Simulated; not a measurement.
## GaN (P6_3mc): Ba_Ga, q = +1

How does the lattice of GaN (P6_3mc) respond to Ba_Ga at charge +1, and which states lie at the filling edge? The model is a cell of 72 host atoms with 1 Ga taken out and 1 Ba put in.

Main program and level: unnamed code; plane-wave PAW DFT, r2SCAN; relaxation and single points of a defect supercell at fixed charge in a uniform background.

## 1. Set-up

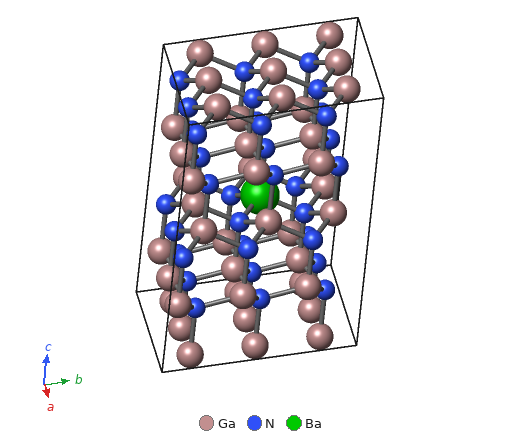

The cell as given, slightly off an axis (gallium pink, nitrogen blue, barium green). Some periodic images of atoms are drawn too.

The cell holds 72 atoms: 35 Ga, 36 N and 1 Ba. Its edges and angles: a = 9.550 Å, b = 9.550 Å, c = 10.368 Å, α = 90.0°, β = 90.0°, γ = 120.0°. It derives from GaN (space group P6_3mc). Nearest the centre at fractional (0.444, 0.556, 0.500): Ba34 at 0.00 Å, N11 at 1.95 Å, N43 at 1.95 Å, N35 at 1.95 Å, N40 at 1.95 Å, Ga13 at 3.18 Å, Ga41 at 3.18 Å, Ga9 at 3.18 Å. The cell carries charge +1.

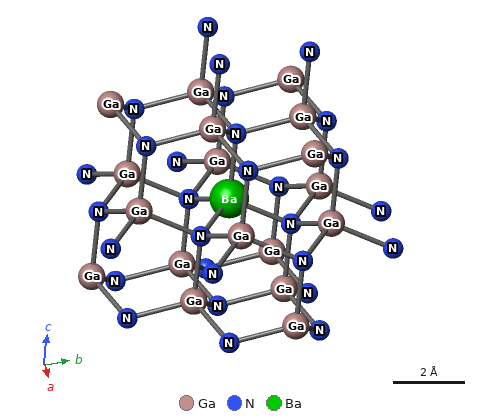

The atoms within 5 Å of the centre.

Structure file:

```xyz
72
Lattice="9.5498 0.0000 0.0000 -4.7749 8.2704 0.0000 0.0000 0.0000 10.3677" Properties=species:S:1:pos:R:3 pbc="T T T"
Ga    1.5916    0.9189    2.5873
Ga    0.0000    1.8379    5.1792
N     1.5916    0.9189    4.5405
N     0.0000    1.8379    1.9486
Ga    1.5916    0.9189    7.7711
Ga    0.0000    1.8379   10.3630
N     1.5916    0.9189    9.7243
N     0.0000    1.8379    7.1324
Ga    0.0000    3.6757    2.5873
Ga   -1.5916    4.5947    5.1792
N     0.0000    3.6757    4.5405
N    -1.5916    4.5947    1.9486
Ga    0.0000    3.6757    7.7711
Ga   -1.5916    4.5947   10.3630
N     0.0000    3.6757    9.7243
N    -1.5916    4.5947    7.1324
Ga   -1.5916    6.4325    2.5873
Ga   -3.1833    7.3515    5.1792
N    -1.5916    6.4325    4.5405
N    -3.1833    7.3515    1.9486
Ga   -1.5916    6.4325    7.7711
Ga   -3.1833    7.3515   10.3630
N    -1.5916    6.4325    9.7243
N    -3.1833    7.3515    7.1324
Ga    4.7749    0.9189    2.5873
Ga    3.1833    1.8379    5.1792
N     4.7749    0.9189    4.5405
N     3.1833    1.8379    1.9486
Ga    4.7749    0.9189    7.7711
Ga    3.1833    1.8379   10.3630
N     4.7749    0.9189    9.7243
N     3.1833    1.8379    7.1324
Ga    3.1833    3.6757    2.5873
Ba    1.5916    4.5947    5.1792
N     3.1833    3.6757    4.5405
N     1.5916    4.5947    1.9486
Ga    3.1833    3.6757    7.7711
Ga    1.5916    4.5947   10.3630
N     3.1833    3.6757    9.7243
N     1.5916    4.5947    7.1324
Ga    1.5916    6.4325    2.5873
Ga    0.0000    7.3515    5.1792
N     1.5916    6.4325    4.5405
N     0.0000    7.3515    1.9486
Ga    1.5916    6.4325    7.7711
Ga    0.0000    7.3515   10.3630
N     1.5916    6.4325    9.7243
N     0.0000    7.3515    7.1324
Ga    7.9582    0.9189    2.5873
Ga    6.3665    1.8379    5.1792
N     7.9582    0.9189    4.5405
N     6.3665    1.8379    1.9486
Ga    7.9582    0.9189    7.7711
Ga    6.3665    1.8379   10.3630
N     7.9582    0.9189    9.7243
N     6.3665    1.8379    7.1324
Ga    6.3665    3.6757    2.5873
Ga    4.7749    4.5947    5.1792
N     6.3665    3.6757    4.5405
N     4.7749    4.5947    1.9486
Ga    6.3665    3.6757    7.7711
Ga    4.7749    4.5947   10.3630
N     6.3665    3.6757    9.7243
N     4.7749    4.5947    7.1324
Ga    4.7749    6.4325    2.5873
Ga    3.1833    7.3515    5.1792
N     4.7749    6.4325    4.5405
N     3.1833    7.3515    1.9486
Ga    4.7749    6.4325    7.7711
Ga    3.1833    7.3515   10.3630
N     4.7749    6.4325    9.7243
N     3.1833    7.3515    7.1324
```

The host's dielectric constants go in as inputs: (5.83, 5.83, 6.02) for the electrons alone, (10.10, 10.10, 11.19) with the ions, computed on the host (DFPT, PBEsol, on the r2SCAN cell), and a cell off the functional's own equilibrium shifts the ionic part.

The cell's shortest repeat is 9.5 Å.

The run is spin-polarised, with the moment locked to 2 μB.

## 2. Relaxation, r2SCAN

Each atom starts 0.05 Å or so off its site in a random direction: a symmetric start keeps its symmetry, and would miss off-centre moves and Jahn–Teller distortions. Forces are taken at one point at (¼, ¼, ¼). The cell holds 1 electron fewer than the neutral one, with a uniform background that keeps it neutral on the whole. The moment is locked at 2 μB to get this spin state; other moments, where tried, are runs of their own.

Input file qp1_M2.relax/input.yaml:

```yaml
crystal:
  lattice:
    - [9.54981763, 0.0, 0.0]
    - [-4.77490882, 8.27038467, 0.0]
    - [0.0, 0.0, 10.36766323]
  atoms:
    - { symbol: Ga, position: [0.22222222, 0.11111111, 0.24955312] }
    - { symbol: Ga, position: [0.11111111, 0.22222222, 0.49955312] }
    - { symbol: "N", position: [0.22222222, 0.11111111, 0.43794688] }
    - { symbol: "N", position: [0.11111111, 0.22222222, 0.18794688] }
    - { symbol: Ga, position: [0.22222222, 0.11111111, 0.74955312] }
    - { symbol: Ga, position: [0.11111111, 0.22222222, 0.99955312] }
    - { symbol: "N", position: [0.22222222, 0.11111111, 0.93794688] }
    - { symbol: "N", position: [0.11111111, 0.22222222, 0.68794688] }
    - { symbol: Ga, position: [0.22222222, 0.44444444, 0.24955312] }
    - { symbol: Ga, position: [0.11111111, 0.55555556, 0.49955312] }
    - { symbol: "N", position: [0.22222222, 0.44444444, 0.43794688] }
    - { symbol: "N", position: [0.11111111, 0.55555556, 0.18794688] }
    - { symbol: Ga, position: [0.22222222, 0.44444444, 0.74955312] }
    - { symbol: Ga, position: [0.11111111, 0.55555556, 0.99955312] }
    - { symbol: "N", position: [0.22222222, 0.44444444, 0.93794688] }
    - { symbol: "N", position: [0.11111111, 0.55555556, 0.68794688] }
    - { symbol: Ga, position: [0.22222222, 0.77777778, 0.24955312] }
    - { symbol: Ga, position: [0.11111111, 0.88888889, 0.49955312] }
    - { symbol: "N", position: [0.22222222, 0.77777778, 0.43794688] }
    - { symbol: "N", position: [0.11111111, 0.88888889, 0.18794688] }
    - { symbol: Ga, position: [0.22222222, 0.77777778, 0.74955312] }
    - { symbol: Ga, position: [0.11111111, 0.88888889, 0.99955312] }
    - { symbol: "N", position: [0.22222222, 0.77777778, 0.93794688] }
    - { symbol: "N", position: [0.11111111, 0.88888889, 0.68794688] }
    - { symbol: Ga, position: [0.55555556, 0.11111111, 0.24955312] }
    - { symbol: Ga, position: [0.44444444, 0.22222222, 0.49955312] }
    - { symbol: "N", position: [0.55555556, 0.11111111, 0.43794688] }
    - { symbol: "N", position: [0.44444444, 0.22222222, 0.18794688] }
    - { symbol: Ga, position: [0.55555556, 0.11111111, 0.74955312] }
    - { symbol: Ga, position: [0.44444444, 0.22222222, 0.99955312] }
    - { symbol: "N", position: [0.55555556, 0.11111111, 0.93794688] }
    - { symbol: "N", position: [0.44444444, 0.22222222, 0.68794688] }
    - { symbol: Ga, position: [0.55555556, 0.44444444, 0.24955312] }
    - { symbol: Ba, position: [0.44444444, 0.55555556, 0.49955312] }
    - { symbol: "N", position: [0.55555556, 0.44444444, 0.43794688] }
    - { symbol: "N", position: [0.44444444, 0.55555556, 0.18794688] }
    - { symbol: Ga, position: [0.55555556, 0.44444444, 0.74955312] }
    - { symbol: Ga, position: [0.44444444, 0.55555556, 0.99955312] }
    - { symbol: "N", position: [0.55555556, 0.44444444, 0.93794688] }
    - { symbol: "N", position: [0.44444444, 0.55555556, 0.68794688] }
    - { symbol: Ga, position: [0.55555556, 0.77777778, 0.24955312] }
    - { symbol: Ga, position: [0.44444444, 0.88888889, 0.49955312] }
    - { symbol: "N", position: [0.55555556, 0.77777778, 0.43794688] }
    - { symbol: "N", position: [0.44444444, 0.88888889, 0.18794688] }
    - { symbol: Ga, position: [0.55555556, 0.77777778, 0.74955312] }
    - { symbol: Ga, position: [0.44444444, 0.88888889, 0.99955312] }
    - { symbol: "N", position: [0.55555556, 0.77777778, 0.93794688] }
    - { symbol: "N", position: [0.44444444, 0.88888889, 0.68794688] }
    - { symbol: Ga, position: [0.88888889, 0.11111111, 0.24955312] }
    - { symbol: Ga, position: [0.77777778, 0.22222222, 0.49955312] }
    - { symbol: "N", position: [0.88888889, 0.11111111, 0.43794688] }
    - { symbol: "N", position: [0.77777778, 0.22222222, 0.18794688] }
    - { symbol: Ga, position: [0.88888889, 0.11111111, 0.74955312] }
    - { symbol: Ga, position: [0.77777778, 0.22222222, 0.99955312] }
    - { symbol: "N", position: [0.88888889, 0.11111111, 0.93794688] }
    - { symbol: "N", position: [0.77777778, 0.22222222, 0.68794688] }
    - { symbol: Ga, position: [0.88888889, 0.44444444, 0.24955312] }
    - { symbol: Ga, position: [0.77777778, 0.55555556, 0.49955312] }
    - { symbol: "N", position: [0.88888889, 0.44444444, 0.43794688] }
    - { symbol: "N", position: [0.77777778, 0.55555556, 0.18794688] }
    - { symbol: Ga, position: [0.88888889, 0.44444444, 0.74955312] }
    - { symbol: Ga, position: [0.77777778, 0.55555556, 0.99955312] }
    - { symbol: "N", position: [0.88888889, 0.44444444, 0.93794688] }
    - { symbol: "N", position: [0.77777778, 0.55555556, 0.68794688] }
    - { symbol: Ga, position: [0.88888889, 0.77777778, 0.24955312] }
    - { symbol: Ga, position: [0.77777778, 0.88888889, 0.49955312] }
    - { symbol: "N", position: [0.88888889, 0.77777778, 0.43794688] }
    - { symbol: "N", position: [0.77777778, 0.88888889, 0.18794688] }
    - { symbol: Ga, position: [0.88888889, 0.77777778, 0.74955312] }
    - { symbol: Ga, position: [0.77777778, 0.88888889, 0.99955312] }
    - { symbol: "N", position: [0.88888889, 0.77777778, 0.93794688] }
    - { symbol: "N", position: [0.77777778, 0.88888889, 0.68794688] }
  host:
    repeats: [3, 3, 2]
    atoms:
      - { symbol: Ga, position: [0.66666667, 0.33333333, 0.49910624] }
      - { symbol: Ga, position: [0.33333333, 0.66666667, 0.99910624] }
      - { symbol: "N", position: [0.66666667, 0.33333333, 0.87589376] }
      - { symbol: "N", position: [0.33333333, 0.66666667, 0.37589376] }
total_charge: 1
basis:
  ecutwfc: 500
  xc_grid: 2
hamiltonian:
  xc: r2scan
  pseudopotentials: { kind: paw, paw: { folder: soft_1 } }
kpoints:
  mp_grid: { grid: [1, 1, 1], shift: [0.25, 0.25, 0.25] }
magnetization:
  spin_polarized: true
  initial_magnetization: 2
  spin_locking: { lock_magnetization: hard }
scf:
  occupations: { method: fixed }
  max_iter: 60
output:
  forces: true
  charged_corrections:
    epsilon: [5.83, 5.83, 6.02]
    static_epsilon: [10.1, 10.1, 11.19]
    defect_position: [0.444444, 0.555556, 0.499553]
relax:
  f_tol: 0.02
  max_steps: 80
  random_displacement: { amplitude: 0.05, seed: 5735 }
checkpoint:
  write: "../qp1_M2.relax.run"
  compress: false
  write_wavefunctions: true
  write_every: 100000
```

Command:

```bash
> dft run input.yaml --threads 4 --pin off --max-ram 15073MiB --backend cpu --events-out ev --progress --plain --runs-dir out
```

Numbers of over 12 decimals in the logs are rounded to 6 here.

What it wrote:

```text
[... repeated set-up lines and file paths are left out, and long positions are rounded to six places ...]
Warning: This run holds its total moment fixed (magnetization.spin_locking.lock_magnetization: hard) and mixes its density by anderson or broyden (scf.mixing.algorithm, typed or taken by auto). [...]
Engine: dft, aarch64-unknown-linux-gnu
Pseudopotentials: kind: paw
Pseudopotential: Ga, paw, valence charge 13, recommended cutoff 500 eV (meta_gga), soft_1/Ga.paw
Pseudopotential: N, paw, valence charge 5, recommended cutoff 500 eV (meta_gga), soft_1/N.paw
Pseudopotential: Ba, paw, valence charge 10, recommended cutoff 500 eV (meta_gga), soft_1/Ba.paw
Functional definition: r2SCAN
  parameter k0 = 0.174
  parameter k1 = 0.065
  parameter a1 = 4.9479
  exchange = r2scan_x(k0 = k0, k1 = k1, a1 = a1)
  correlation = r2scan_c
Crystal: 72 atoms, lattice volume = 818.845 Å³
Basis set: ecut = 500 eV, 20899 PW (Γ), exchange–correlation on 144×144×160 points (8 copies of the dense FFT grid, shifted against one another)
Bands: 395, of which v1, the nominal top of the filled ones, is band 322 counted from 1 (321 counted from 0)
Symmetry: 1 space group operations
k-points: 1
Non-local potential: Ga, projectors of the file, l = 0: 2, l = 1: 2, l = 2: 3, l = 3: 1
Non-local potential: N, projectors of the file, l = 0: 2, l = 1: 2, l = 2: 1
Non-local potential: Ba, projectors of the file, l = 0: 3, l = 1: 2, l = 2: 2, l = 3: 2
PAW form: soft (Blöchl's): semilocal exchange-correlation on the pseudo side does not see the compensation charge
PAW frozen core: Ga, regenerated for the run's functional (the file was generated under x = pbe(κ = 0.804, μ = 0.219515), c = pbe(β = 0.066725))
PAW frozen core: N, regenerated for the run's functional (the file was generated under x = pbe(κ = 0.804, μ = 0.219515), c = pbe(β = 0.066725))
PAW frozen core: Ba, regenerated for the run's functional (the file was generated under x = pbe(κ = 0.804, μ = 0.219515), c = pbe(β = 0.066725))
PAW one-centre angular grid: Ga, 590 points (default); XC on 160 Gauss nodes
PAW one-centre angular grid: N, 302 points (default); XC on 160 Gauss nodes
PAW one-centre angular grid: Ba, 302 points (default); XC on 160 Gauss nodes
Initial density: superposition of atomic densities (chi_scale 0.1, normalization cell, long waves kept (reshape's long-wave potential 0.19 eV rms))
Starting moments: Σ|m| = 2 μB on 72 of 72 sites
Initial wavefunctions: pseudopotential atomic-orbital guess
Functional: x = r2scan, c = r2scan; τ floored in thin density (d = 2e-4 eV/Å³)
SCF iter   1: F=—  HF=-152547.529779 eV  |F-HF|=—  |Δ(HF+E_count)|=         —  Δρ=6.17e-2 (↑6.05e-2 ↓6.17e-2)  dr2=1.31e2  dr2_τ=2.78e0  dr2_m=1.02e-1  M=2.000 μB ∫|m|=2.051 μB  β_m=1.20  ethr=3.10e-3  ⟨swp⟩=4.0  Hψ=2298  notcnv=0  defer=140
preconditioner: auto → Resta (q_TF=auto, 2.621 Å⁻¹)  ε∞=4.5  [insulator: Δε(μ)=0.122 eV  Ē_g=17.657 eV  n_scr=236 (ndim 8)  ℏωp=32.9 eV  f_vac=0.000  ε∞_Penn≈4.5]
spin=Collinear: Resta preconditioning applied to the charge; magnetization (m = ρ↑ − ρ↓) channel mixes plain (no charge-response kernel on spin).
SCF iter   2: F=—  HF=-152526.121998 eV  |F-HF|=—  |Δ(HF+E_count)|=    2.14e1  Δρ=3.93e-2 (↑3.93e-2 ↓3.89e-2)  dr2=3.92e1  dr2_τ=2.36e-1  dr2_m=3.96e-1  M=2.000 μB ∫|m|=2.548 μB  β_m=1.20  ethr=3.10e-3  ⟨swp⟩=3.0  Hψ=1518  notcnv=0  defer=139  κ⁻¹=1.0e0(r=1)
SCF iter   3: F=—  HF=-152522.401457 eV  |F-HF|=—  |Δ(HF+E_count)|=    3.72e0  Δρ=2.05e-2 (↑2.02e-2 ↓2.05e-2)  dr2=8.58e0  dr2_τ=5.83e-2  dr2_m=1.17e-1  M=2.000 μB ∫|m|=2.407 μB  β_m=1.20  ethr=3.10e-3  ⟨swp⟩=2.5  Hψ=1518  notcnv=0  defer=138  κ⁻¹=1.4e-1(r=2)
[...]
Magnetization: 2.0000 μB (323.0000 up, 321.0000 down)
Absolute magnetization: 2.3378 μB (∫|ρ↑−ρ↓|, with the PAW one-centre terms)
Spin contamination: 0.0160 ħ² per cell (⟨S²⟩ above its minimum at these occupations)
Per-site moments (μB) at R_I (Å): [(3.233257425797832e-5, 0.797058), (0.00202959, 0.788588), (0.00278502, 0.799629), [... 69 left out ...]
Free energy (F): -152531.081003 eV
Harris-Foulkes:  -152531.081003 eV  (|F-HF|=1.75e-10)
Internal energy: -152531.081003 eV  (E = F + TS)
E sigma→0 (E₀):  -152531.081003 eV
Fermi energy:    9.924686 (↑ 9.609992, ↓ 9.924686) eV
--- Per-component energies (eV) ---
  E_band       = -363.824732
  E_kinetic    = 8717.553090
  E_local      = -50583.196252  (includes V_loc(G=0)·N_el)
  E_nonlocal   = -1724.468726
  E_hartree    = 31979.324915
  E_xc         = -4297.426316
  E_vxc        = -5122.784174  (∫ρ·V_xc dr)
  E_paw        = -80305.087413  (= ΣΔE_a)
  E_vpaw       = -15888.140483  (= ΣTr[D̂ρ^β])
  E_aug_tail   = 0.000889  (compensation charges beyond the density's cutoff)
  E_vtau       = 278.561149  (kinetic-family band-sum trace: ∫τ·v_τ [+ j·A + Jᵃ·Aᵃ] dr)
  E_ewald      = -56293.929989
  E_core_change = -23.851201  (= ΣΔE_core)
  E_smearing   = -0.000000  (= −TS)
  E_closure    = -0.000000  (closes the sum)
  E_deformation_potential = 18.582055  (in the stress; not in F)
  Σ components = -152531.081003   (vs F -152531.081003, Δ=0.00e0)
--- Forces (eV/Å), atoms counted from 1 ---
  atom   1  Ga    -0.00304500     0.00268296     0.00093825
  atom   2  Ga    -0.00235746     0.00158829    -0.00637339
  [... 6 atoms left out ...]
  atom   9  Ga    -0.00332286    -0.00026270     0.00365856
  [... 1 atom left out ...]
  atom  11  N      0.00023144     0.00511762    -0.00184116
  [... 1 atom left out ...]
  atom  13  Ga     0.00104917    -0.00072722     0.00988041
  [... 19 atoms left out ...]
  atom  33  Ga     0.00461283    -0.00196403     0.01510221
  atom  34  Ba     0.01925760    -0.00931936    -0.00097497
  atom  35  N     -0.01074793     0.00577767    -0.00216610
  [... 4 atoms left out ...]
  atom  40  N     -0.00177435     0.00202708    -0.00986766
  atom  41  Ga    -0.00245232    -0.00008031    -0.00145046
  [... 1 atom left out ...]
  atom  43  N     -0.00234357     0.00626625    -0.00610513
  [... 1 atom left out ...]
  atom  45  Ga     0.00272939     0.00075558     0.00255768
  [... 27 atoms left out ...]
  max |Σ_I F_I| component: 4.29e-3 eV/Å
--- Charged-cell corrections in eV (Makov–Payne, q = +1.000 e, ε = [10.100, 10.100, 11.190]) ---
  F (periodic)     = -152531.081003  (uncorrected; the corrections below are reported, never added to it)
  E_corr1          = +0.209877  (monopole, q²α_M/2ε̄L, of the cell on which ε is isotropic)
  F Makov-Payne    = -152530.871126  (F + E_corr1; no measured alignment; for a localised charge, not one spread in a band: unchecked)
  no potential alignment in this run, which stands beside a crystal: run the host's input off dft write-host-input, and read the two finished runs by dft place-levels (neither reads a slab, a wire or a sheet, whose cell leaves a vacuum)
--- Band table (eV) ---
  k-point 0 ↑: bands = ["-16.5634", "-6.9937", "-6.8381", "-6.7469", [... 387 left out ...] "18.9088", "18.9708", "19.0132", "19.1201"]
  k-point 0 ↓: bands = ["-16.4479", "-6.8907", "-6.7147", "-6.6665", [... 387 left out ...] "18.9387", "18.9953", "19.0555", "19.1515"]
--- Relaxed structure (9 steps of the walk, 9 accepted, 0 SCFs on fresh bases) ---
  F+E_penalty+E_count = -152531.08100274 eV   max|allowed force component| = 1.929e-2 eV/Å
  atoms:
    - { symbol: Ga, position: [0.221854, 0.110556, 0.248345] }
    - { symbol: Ga, position: [0.105131, 0.217343, 0.499716] }
    [... 6 atoms left out ...]
    - { symbol: Ga, position: [0.215443, 0.441265, 0.239340] }
    [... 1 atom left out ...]
    - { symbol: N, position: [0.177561, 0.423807, 0.421803] }
    [... 1 atom left out ...]
    - { symbol: Ga, position: [0.215193, 0.441188, 0.761684] }
    [... 19 atoms left out ...]
    - { symbol: Ga, position: [0.559528, 0.440607, 0.237520] }
    - { symbol: Ba, position: [0.447988, 0.553494, 0.509080] }
    - { symbol: N, position: [0.581251, 0.418812, 0.420841] }
    [... 4 atoms left out ...]
    - { symbol: N, position: [0.444321, 0.555420, 0.738974] }
    - { symbol: Ga, position: [0.558767, 0.784623, 0.238888] }
    [... 1 atom left out ...]
    - { symbol: N, position: [0.576784, 0.823446, 0.421419] }
    [... 1 atom left out ...]
    - { symbol: Ga, position: [0.558664, 0.784621, 0.761736] }
    [... 27 atoms left out ...]
[key lines of the parts left out:]
SCF converged after 2 iterations
```

The job ended after 17 min (4 threads of Arm Neoverse V1, shared host; peak memory 4.9 GiB).

(Part 1 of 2 ends here.)

[Logs are printed without paths, hosts, clocks, repeated set-up lines and the standing remarks that a program may print on its own settings, such as how far it seeks lower states.]

[Hosts, paths, dates, database ids (printed as entryN), source tags and the programs' standing remarks are cut or masked in the printed files.]

[A defect's name tells the site on which it was built; relaxed atoms can leave that site.]

[For some hosts the program warned that the k-mesh of the response run may be too coarse for force constants and the static dielectric constant; such warnings are not shown here.]
